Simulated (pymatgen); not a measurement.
# Replacing Co by Zn in CoAsSe: what the powder lines tell

CoAsSe, cubic, space group P2₁3 (No. 198), a = 5.772 Å (computed by DFT). Kinematic patterns for neutrons of 2.41 Å, with 40 % of the Co atoms replaced at random by Zn. Each pattern is scaled to its strongest line.

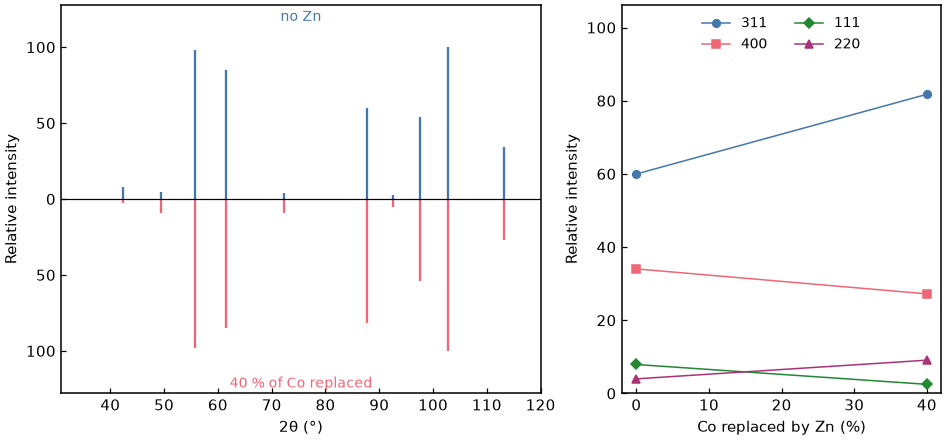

(311) at 87.64° changes most, from 60 % of the strongest line to 82 %. For neutrons Co has a scattering length of 2.5 fm and Zn one of 5.7 fm, so the site's average goes to 3.8 fm. The cell was kept fixed, so the lines stay where they are; in a real solid solution the lattice constants would change too and shift them. The structure is taken as given: this run doesn't tell whether it is the form that the compound takes at room conditions.

Wall times of the underlying runs (pymatgen, neutron powder pattern, CoAsSe): 2 runs, 1.5 s each, on 1 thread of Arm Neoverse V1, shared host.
